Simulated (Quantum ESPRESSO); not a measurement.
# Cl K ELNES/XANES of AlCl3 (C2/m) from DFT, part 3 of 4

How do site, polarisation and core hole shape the Cl K edge of AlCl3 (C2/m)?

Quantum ESPRESSO 7.5; X-ray absorption near-edge structure, plane-wave PAW LDA, one-electron final states by a Lanczos continued fraction.

So far. Step 5 (Spectrum without a core hole, Cl atom 3): Main maxima below 24 eV (height): 0.6 eV (1.06), 4.6 eV (1.54), 7.1 eV (1.74), 17.9 eV (1.17) and 20.0 eV (1.08). 

**10. Spectrum with FCH, Cl atom 1**

The Lanczos recursion gives the spectrum without computing empty bands; each polarisation needs a run of its own on the full k mesh. xe0 is set between filled and empty states, and states below it are cut. The file of filecore holds the core orbital, taken from the hole-free data set.

File xspectra.in:

```
&input_xspectra
   calculation='xanes_dipole', edge='K'
   prefix='x', outdir='tmp', xiabs=1, xe0=4.4505
   xonly_plot=.false., x_save_file='xanes.sav'
   xniter=3000, xcheck_conv=20, xerror=0.005
   xcoordcrys=.false., xepsilon(1)=1, xepsilon(2)=0, xepsilon(3)=0
/
&plot
   xnepoint=413, xemin=-10, xemax=45, terminator=.true., cut_occ_states=.true.
   xgamma=0.4
/
&pseudos
   filecore='../Cl.wfc'
/
&cut_occ
   cut_desmooth=0.1, cut_stepl=0.05, cut_stepu=0.05, cut_ierror=1e-5
/
5 5 4 0 0 0
```

xspectra_1.in, as its differences from xspectra.in of step 10:

```diff
@@ -5,3 +5,3 @@
    xniter=3000, xcheck_conv=20, xerror=0.005
-   xcoordcrys=.false., xepsilon(1)=1, xepsilon(2)=0, xepsilon(3)=0
+   xcoordcrys=.false., xepsilon(1)=0, xepsilon(2)=1, xepsilon(3)=0
 /
```

xspectra_2.in, as its differences from xspectra_1.in of step 10:

```diff
@@ -5,3 +5,3 @@
    xniter=3000, xcheck_conv=20, xerror=0.005
-   xcoordcrys=.false., xepsilon(1)=0, xepsilon(2)=1, xepsilon(3)=0
+   xcoordcrys=.false., xepsilon(1)=0, xepsilon(2)=0, xepsilon(3)=1
 /
```

The run is started by

```bash
$ OMP_NUM_THREADS=1 mpirun --oversubscribe --bind-to none -np 4 xspectra.x -nk 4 -in xspectra.in > xspectra.out
```

Output:

```text
     [... banner and references ...]
Reading input_file

     calculation: xanes_dipole

     xepsilon  [cartesian coordinates]:   1.000000   0.000000   0.000000

     xonly_plot: FALSE
        => complete calculation: Lanczos + spectrum plot

     filecore (core-wavefunction file): ../Cl.wfc

     main plot parameters:
        cut_occ_states: TRUE
        gamma_mode:  constant
        -> using xgamma [eV]:  0.40
        xemin [eV]: -10.00
        xemax [eV]:  45.00
        xnepoint:  413
        xe0 [eV]:   4.450500 (energy zero read in input file)

     WARNING: variable ef_r is obsolete

                      Reading SCF save directory: x.save

     tmp/x.save/

     Exchange-correlation= PZ
                           (   1   1   0   0   0   0   0)

     G-vector sticks info

                           Getting the Fermi energy

     From SCF save directory:
        ehomo [eV]:    2.2660 (highest occupied level)
        elumo [eV]:    6.6351 (lowest occupied level)
        ef    [eV]:    2.2660

     -> ef (in eV) will be written in x_save_file

                           Energy zero of the spectrum

     -> ef will NOT be used as energy zero of the spectrum
       (because xe0 read in input file)

     G-vector sticks info

     bravais-lattice index     =            0
     lattice parameter (alat)  =      11.1682  a.u.
     unit-cell volume          =    1192.3760 (a.u.)^3
     number of atoms/cell      =            8
     number of atomic types    =            3
     number of electrons       =        48.00
     number of Kohn-Sham states=           28
     kinetic-energy cutoff     =      51.0000  Ry
     charge density cutoff     =     290.0000  Ry
     Exchange-correlation= PZ
                           (   1   1   0   0   0   0   0)

     celldm(1)=  11.168192  celldm(2)=   0.000000  celldm(3)=   0.000000
     celldm(4)=   0.000000  celldm(5)=   0.000000  celldm(6)=   0.000000

     crystal axes: (cart. coord. in units of alat)
               a(1) = (   0.500342  -0.865828   0.000000 )
               a(2) = (   0.500342   0.865828   0.000000 )
               a(3) = (  -0.325778   0.000000   0.987952 )

     reciprocal axes: (cart. coord. in units 2 pi/alat)
               b(1) = (  0.999316 -0.577482  0.329525 )
               b(2) = (  0.999316  0.577482  0.329525 )
               b(3) = ( -0.000000  0.000000  1.012195 )

     PseudoPot. #1 for Cl:     Pseudo is Projector augmented-wave + core cor, Zval =  8.0

     PseudoPot. #2 for Cl:     Pseudo is Projector augmented-wave + core cor, Zval =  7.0

     PseudoPot. #3 for Al:     Pseudo is Projector augmented-wave + core cor, Zval =  3.0

     atomic species   valence    mass     pseudopotential
     Cl0               8.00     1.00000     Cl( 1.00)
     Cl                7.00     1.00000     Cl( 1.00)
     Al                3.00     1.00000     Al( 1.00)

      2 Sym. Ops. (no inversion) found

   Cartesian axes

     site n.     atom                  positions (alat units)
         1        Cl0    tau(   1) = (   0.5337836   0.0000000   0.7643786  )
         2        Cl     tau(   2) = (   0.1411235   0.0000000   0.2235736  )
         3        Cl     tau(   3) = (  -0.0041729  -0.3094295   0.7658605  )
         4        Cl     tau(   4) = (   0.6790800  -0.3094295   0.2220916  )
         5        Cl     tau(   5) = (   0.6790800   0.3094295   0.2220916  )
         6        Cl     tau(   6) = (  -0.0041729   0.3094295   0.7658605  )
         7        Al     tau(   7) = (   0.5003424   0.5780265   0.0000000  )
         8        Al     tau(   8) = (   0.5003424  -0.5780265   0.0000000  )

     number of k points=   100

     Number of k-points >= 100: set verbosity='high' to print them.

     Dense  grid:    99387 G-vectors     FFT dimensions: (  64,  64,  64)

     Smooth grid:    58733 G-vectors     FFT dimensions: (  54,  54,  54)

     The potential is recalculated from file :
     tmp/x.save/charge-density

     Starting wfcs are   32 atomic wfcs
     Checking if some PAW data can be deallocated...

               Reading core wavefunction file for the absorbing atom

     ../Cl.wfc successfully read

                              Attributing the PAW radii
                     for the absorbing atom [units: Bohr radius]

        PAW proj 1: r_paw(l= 0)= 1.95  (1.5*r_cut)
        PAW proj 2: r_paw(l= 0)= 1.95  (1.5*r_cut)
        PAW proj 3: r_paw(l= 1)= 2.40  (1.5*r_cut)
        PAW proj 4: r_paw(l= 1)= 2.40  (1.5*r_cut)

        NB: The calculation will not necessary use all these r_paw values.
            - For a edge in the electric-dipole approximation,
              only the r_paw(l=1) values are used.
            - For a K edge in the electric-quadrupole approximation,
              only the r_paw(l=2) values are used.

            - For a L2 or L3 edge in the electric-quadrupole approximation,

              all projectors (s, p and d) are used.

                          Starting XANES calculation
                     in the electric dipole approximation

     Method of calculation based on the Lanczos recursion algorithm
        - STEP 1: Construction of a kpoint-dependent Lanczos basis,
          in which the Hamiltonian is tridiagonal (each 'iter'
          corresponds to the calculation of one more Lanczos vector)
        - STEP 2: Calculation of the cross-section as a continued fraction
          averaged over the k-points.

     ... Begin STEP 1 ...

        Radial transition matrix element(s) used in the calculation of the
        initial vector of the Lanczos basis (|tilde{phi}_abs> normalized)
        | For PAW proj. (l=1) #1: radial matrix element =   0.019254763
        | For PAW proj. (l=1) #2: radial matrix element =   0.026369894

NB: the    25 k-point are not all listed below because npool=  4
        |-------------------------------------------------------------
        ! k-point #     1:  ( 0.0000,  0.0000,  0.0000),  0.0200,   1
        |-------------------------------------------------------------
 okvan= T
        |   Norm of the initial Lanczos vector: 0.18067356E-01
        |   Estimated error at iter     20:   1.00518866
        |   Estimated error at iter     40:   0.29978492
        |   Estimated error at iter     60:   0.16949864
        |   Estimated error at iter     80:   0.21112082
        |   Estimated error at iter    100:   0.15209781
[...]
!   => CONVERGED at iter    400 with error=  0.00470676
        |-------------------------------------------------------------
        ! k-point #     2:  ( 0.0000,  0.0000,  0.2530),  0.0200,   1
        |-------------------------------------------------------------
 okvan= T
        |   Norm of the initial Lanczos vector: 0.18065498E-01
[...]
!   => CONVERGED at iter    500 with error=  0.00227078
        |-------------------------------------------------------------
     [... 22 further k-points ...]
        ! k-point #    25:  ( 0.3997,  0.0000,  0.1318),  0.0200,   1
        |-------------------------------------------------------------
 okvan= T
        |   Norm of the initial Lanczos vector: 0.18065574E-01
[...]
|   Estimated error at iter    420:   0.00695020
        |   Estimated error at iter    440:   0.00571419
        |   Estimated error at iter    460:   0.00521586
        !   => CONVERGED at iter    480 with error=  0.00468386

     Results of STEP 1 successfully written in x_save_file
     x_save_file name:
     ->  xanes.sav
     x_save_file version:  2

     ... End STEP 1 ...

     ... Begin STEP 2 ...

     The spectrum is calculated using the following parameters:
        xe0 [eV]:    4.4505
        the occupied states are elimintate from the spectrum
        xemin [eV]: -10.00
        xemax [eV]:  45.00
        xnepoint:  413
        constant broadening parameter [eV]:    0.400
        Core level energy [eV]:  -2822.
         (from electron binding energy of neutral atoms in X-ray data booklet)

     Cross-section successfully written in xanes.dat

     ... End STEP 2 ...

                                END JOB XSpectra
```

It took 1.8 min on 4 MPI ranks of Intel Xeon 6975P-C (Granite Rapids), shared host; peak memory 0.11 GiB; 7 min of CPU time.

The Cl K spectrum, Cl atom 1, full core hole (charged cell) (energy from the lowest empty level; intensity scaled to a mean of 1 over the first 20 eV; the points at xe0, where the cut of filled states can leave a spike, are interpolated; polarised curves are means over the symmetry-equivalent atoms):

| E (eV) | isotropic | ε ∥ x | ε ∥ y | ε ∥ z |
| --- | --- | --- | --- | --- |
| -2.0 | 0.08 | 0.05 | 0.13 | 0.06 |
| -0.5 | 0.33 | 0.14 | 0.66 | 0.20 |
| 1.0 | 0.86 | 0.53 | 1.15 | 0.91 |
| 2.5 | 0.67 | 0.67 | 0.57 | 0.76 |
| 4.0 | 1.49 | 1.13 | 1.62 | 1.71 |
| 5.5 | 1.37 | 1.29 | 1.50 | 1.32 |
| 7.0 | 1.31 | 1.50 | 1.25 | 1.18 |
| 8.5 | 0.75 | 0.66 | 0.71 | 0.86 |
| 10.0 | 0.57 | 0.55 | 0.63 | 0.52 |
| 11.5 | 0.63 | 0.68 | 0.64 | 0.56 |
| 13.0 | 0.86 | 0.89 | 0.80 | 0.89 |
| 14.5 | 0.98 | 0.93 | 0.92 | 1.08 |
| 16.0 | 1.08 | 1.03 | 1.13 | 1.09 |
| 17.5 | 1.24 | 1.18 | 1.26 | 1.29 |
| 19.0 | 0.98 | 1.01 | 1.00 | 0.92 |
| 20.5 | 0.96 | 0.98 | 1.04 | 0.86 |
| 22.0 | 0.93 | 1.02 | 0.84 | 0.93 |
| 23.5 | 0.84 | 0.90 | 0.81 | 0.81 |
| 25.0 | 0.73 | 0.76 | 0.67 | 0.76 |
| 26.5 | 0.83 | 0.90 | 0.69 | 0.91 |
| 28.0 | 0.81 | 0.94 | 0.63 | 0.87 |
| 29.5 | 0.85 | 0.95 | 0.65 | 0.93 |
| 31.0 | 0.85 | 0.96 | 0.72 | 0.87 |

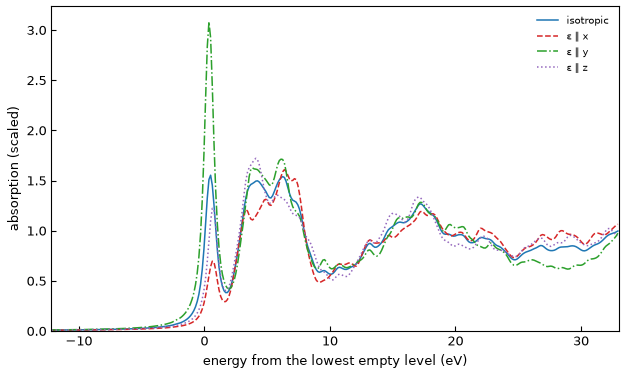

The Cl K edge, Cl atom 1, full core hole (charged cell): main maxima at 0.5, 4.2 and 6.2 eV.

Main maxima below 24 eV (height): 0.5 eV (1.55), 4.2 eV (1.50), 6.2 eV (1.54), 13.2 eV (0.87), 17.2 eV (1.27) and 22.1 eV (0.93). 

The hole costs E(hole) − E(ground) = 2821.53 eV, and the lowest empty level of the hole cell lies at 6.63 eV, which puts the zero at 2828.16 eV. One term is added: -17.80 eV, since the hole is spin-paired here and a spin-polarised one costs that much less in the free atom (computed apart). The photon energy is then 2810.36 eV. The functional and the charged cell's background leave an error in such absolute values: in the free atom LDA prices this hole 9.7 eV below PBE (computed apart), and PBE is itself good to a few eV.

**11. Another broadening**

The final state's lifetime shortens with energy, so measured features broaden above the edge; the saved Lanczos coefficients are redrawn with a width that grows.

File xspectra_plot.in:

```
&input_xspectra
   calculation='xanes_dipole', edge='K'
   prefix='x', outdir='tmp', xiabs=1, xe0=4.4505
   xonly_plot=.true., x_save_file='xanes.sav'
   xniter=3000, xcheck_conv=20, xerror=0.005
   xcoordcrys=.false., xepsilon(1)=1, xepsilon(2)=0, xepsilon(3)=0
/
&plot
   xnepoint=413, xemin=-10, xemax=45, terminator=.true., cut_occ_states=.true.
   gamma_mode='variable', gamma_energy(1)=4, gamma_energy(2)=25, gamma_value(1)=0.32, gamma_value(2)=2.5
/
&pseudos
   filecore='../Cl.wfc'
/
&cut_occ
   cut_desmooth=0.1, cut_stepl=0.05, cut_stepu=0.05, cut_ierror=1e-5
/
5 5 4 0 0 0
```

The run is started by

```bash
$ OMP_NUM_THREADS=1 xspectra.x -in xspectra_plot.in > xspectra_plot.out
```

Output:

```text
     [... banner and references ...]
Reading input_file
     -------------------------------------------------------------------------

     calculation: xanes_dipole

     xonly_plot: TRUE
        => only the spectrum plot

     main plot parameters:
        cut_occ_states: TRUE
        gamma_mode:  variable
        -> first, constant up to point ( 4.00, 0.32) [eV]
        -> then, linear up to point (25.00, 2.50) [eV]
        -> finally, constant up to xemax
        xemin [eV]: -10.00
        xemax [eV]:  45.00
        xnepoint:  413
[...]
xemin [eV]: -10.00
        xemax [eV]:  45.00
        xnepoint:  413
        energy-dependent broadening parameter:
         -> first, constant up to point ( 4.00, 0.32) [eV]
         -> then, linear up to point (25.00, 2.50) [eV]
         -> finally, constant up to xemax
        Core level energy [eV]:  -2822.
         (from electron binding energy of neutral atoms in X-ray data booklet)

     Cross-section successfully written in xanes.dat

     -------------------------------------------------------------------------
                                END JOB XSpectra
     -------------------------------------------------------------------------
[key lines of the parts left out:]
Fermi level [eV]:   2.2660
```

Wall time 4.6 s (1 MPI rank); peak memory 0.05 GiB.

With a Lorentzian half width 0.32 eV up to 4 eV, rising linearly to 2.5 eV at 25 eV (counted from xe0, 2.2 eV below the zero used here), the maxima are 0.5 eV (1.83), 4.1 eV (1.46), 6.0 eV (1.41) and 17.1 eV (1.05).

**12. Cell with FCH, Cl atom 3**

The holes are 5.9 Å apart. The excited electron is left out and a uniform background balances the charge.

File scf.in:

```
&control
   calculation='scf', prefix='x', pseudo_dir='../pp', outdir='tmp', tprnfor=.true.
/
&system
   ibrav=0, nat=8, ntyp=3, nbnd=28
   ecutwfc=51, ecutrho=290
   occupations='fixed'
   tot_charge=1
/
&electrons
   conv_thr=8.0e-08, electron_maxstep=120
   mixing_beta=0.5
/
ATOMIC_SPECIES
Cl 1.0 Cl.lda-nl-kjpaw.UPF
Cl0 1.0 Cl.lda-nl-kjpaw-1sch.UPF
Al 1.0 Al.lda-nl-kjpaw.UPF
CELL_PARAMETERS angstrom
  2.95700000 -5.11700000 0.00000000
  2.95700000 5.11700000 0.00000000
  -1.92533108 0.00000000 5.83875023
ATOMIC_POSITIONS crystal
Cl   0.78530000 0.78530000 0.77370000
Cl   0.21470000 0.21470000 0.22630000
Cl0  0.42689000 0.06951000 0.77520000
Cl   0.93049000 0.57311000 0.22480000
Cl   0.57311000 0.93049000 0.22480000
Cl   0.06951000 0.42689000 0.77520000
Al   0.16620000 0.83380000 0.00000000
Al   0.83380000 0.16620000 0.00000000
K_POINTS automatic
4 4 3 0 0 0
```

The run is started by

```bash
$ OMP_NUM_THREADS=1 mpirun --oversubscribe --bind-to none -np 4 pw.x -nk 4 -in scf.in > scf.out
```

Output:

```text
     [... banner and references ...]
[banner, memory and clock lines left out]
G-vector sticks info

     bravais-lattice index     =            0
     lattice parameter (alat)  =      11.1682  a.u.
     unit-cell volume          =    1192.3760 (a.u.)^3
     number of atoms/cell      =            8
     number of atomic types    =            3
     number of electrons       =        48.00
     number of Kohn-Sham states=           28
     kinetic-energy cutoff     =      51.0000  Ry
[...]
Forces acting on atoms (cartesian axes, Ry/au):

     atom    1 type  1   force =     0.00704501    0.00551479   -0.00930907
     atom    2 type  1   force =     0.00397078   -0.01105381   -0.01248806
     atom    3 type  2   force =     0.02215883    0.03767093   -0.06824424
[...]
atom    7 type  3   force =    -0.07958970    0.00828838    0.07064281
     atom    8 type  3   force =     0.04843253   -0.06265127    0.07167648

     Total force =     0.177513     Total SCF correction =     0.000164

     XML data file, charge density, pseudopotentials, collected wavefunctions
[key lines of the parts left out:]
!    total energy              =    -538.03027536 Ry
convergence has been achieved in   8 iterations
```

Run time: 16 s. Hardware: 4 MPI ranks; peak memory 0.15 GiB.

Energy with the hole: -85492.556 eV, cores included.

**13. Spectrum with FCH, Cl atom 3**

Edit xspectra.in of step 10 so:

```diff
@@ -2,3 +2,3 @@
    calculation='xanes_dipole', edge='K'
-   prefix='x', outdir='tmp', xiabs=1, xe0=4.4505
+   prefix='x', outdir='tmp', xiabs=2, xe0=4.3864
    xonly_plot=.false., x_save_file='xanes.sav'
```

The run is started by

```bash
$ OMP_NUM_THREADS=1 mpirun --oversubscribe --bind-to none -np 4 xspectra.x -nk 4 -in xspectra.in > xspectra.out
```

Output:

```text
     [... banner and references ...]
Reading input_file

     calculation: xanes_dipole

     xepsilon  [cartesian coordinates]:   1.000000   0.000000   0.000000

     xonly_plot: FALSE
        => complete calculation: Lanczos + spectrum plot

     filecore (core-wavefunction file): ../Cl.wfc

     main plot parameters:
        cut_occ_states: TRUE
        gamma_mode:  constant
        -> using xgamma [eV]:  0.40
        xemin [eV]: -10.00
        xemax [eV]:  45.00
        xnepoint:  413
        xe0 [eV]:   4.386400 (energy zero read in input file)

[...]
Results of STEP 1 successfully written in x_save_file
     x_save_file name:
     ->  xanes.sav
     x_save_file version:  2

     ... End STEP 1 ...

     ... Begin STEP 2 ...

     The spectrum is calculated using the following parameters:
        xe0 [eV]:    4.3864
        the occupied states are elimintate from the spectrum
        xemin [eV]: -10.00
        xemax [eV]:  45.00
        xnepoint:  413
        constant broadening parameter [eV]:    0.400
        Core level energy [eV]:  -2822.
         (from electron binding energy of neutral atoms in X-ray data booklet)

     Cross-section successfully written in xanes.dat

     ... End STEP 2 ...

                                END JOB XSpectra
```

Elapsed: 1.8 min, on 4 MPI ranks; peak memory 0.1 GiB; 7.1 min of CPU time.

The Cl K spectrum, Cl atom 3, full core hole (charged cell) (energy from the lowest empty level; intensity scaled to a mean of 1 over the first 20 eV; the points at xe0, where the cut of filled states can leave a spike, are interpolated; polarised curves are means over the symmetry-equivalent atoms):

| E (eV) | isotropic | ε ∥ x | ε ∥ y | ε ∥ z |
| --- | --- | --- | --- | --- |
| -2.0 | 0.08 | 0.11 | 0.07 | 0.06 |
| -0.5 | 0.35 | 0.56 | 0.29 | 0.20 |
| 1.0 | 0.81 | 0.94 | 0.65 | 0.86 |
| 2.5 | 0.69 | 0.63 | 0.67 | 0.76 |
| 4.0 | 1.41 | 1.47 | 1.27 | 1.50 |
| 5.5 | 1.45 | 1.52 | 1.34 | 1.48 |
| 7.0 | 1.41 | 1.34 | 1.55 | 1.34 |
| 8.5 | 0.75 | 0.73 | 0.68 | 0.85 |
| 10.0 | 0.53 | 0.57 | 0.51 | 0.52 |
| 11.5 | 0.64 | 0.66 | 0.68 | 0.58 |
| 13.0 | 0.81 | 0.81 | 0.82 | 0.78 |
| 14.5 | 0.95 | 0.96 | 0.92 | 0.95 |
| 16.0 | 1.09 | 1.08 | 1.04 | 1.15 |
| 17.5 | 1.17 | 1.14 | 1.13 | 1.24 |
| 19.0 | 1.04 | 1.03 | 1.05 | 1.03 |
| 20.5 | 1.02 | 1.07 | 1.03 | 0.96 |
| 22.0 | 0.90 | 0.89 | 0.94 | 0.86 |
| 23.5 | 0.85 | 0.84 | 0.87 | 0.84 |
| 25.0 | 0.76 | 0.72 | 0.74 | 0.83 |
| 26.5 | 0.80 | 0.74 | 0.85 | 0.81 |
| 28.0 | 0.83 | 0.72 | 0.91 | 0.85 |
| 29.5 | 0.80 | 0.71 | 0.84 | 0.84 |
| 31.0 | 0.86 | 0.78 | 0.86 | 0.93 |

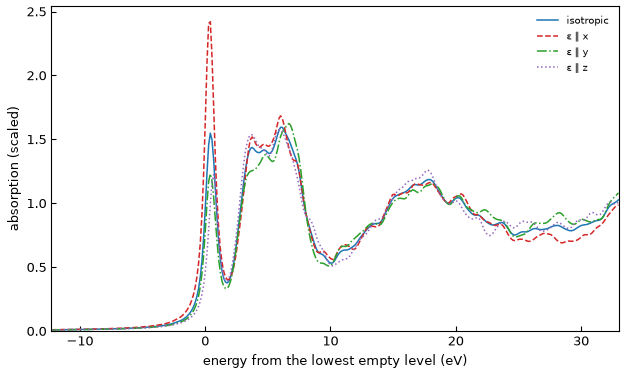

The Cl K edge, Cl atom 3, full core hole (charged cell): main maxima at 0.4, 3.7 and 6.0 eV.

Main maxima below 24 eV (height): 0.4 eV (1.55), 3.7 eV (1.44), 6.0 eV (1.59), 17.9 eV (1.19) and 20.2 eV (1.04). 

The hole costs E(hole) − E(ground) = 2821.51 eV, and the lowest empty level of the hole cell lies at 6.66 eV, which puts the zero at 2828.17 eV. With the free-atom term of -17.80 eV for this edge, the photon energy is 2810.37 eV.

[end of part 3 of 4]

[Banner, clock and machine lines of the logs are left out without a mark of their own.]

[Logs are printed without paths, hosts, clocks, repeated set-up lines and the standing remarks that a program may print on its own settings, such as how far it seeks lower states.]

[Hosts, paths, dates, database ids (printed as entryN), source tags and the programs' standing remarks are cut or masked in the printed files.]

[Lists of maxima count a maximum above −3 eV only where it reaches 4 % of the highest in the window and stands out from its surroundings by 2 % of it (1.5 % where it reaches 55 %); shoulders and weaker maxima are passed over, and of the rest the first, up to two pre-edge ones and the few strongest are named.]
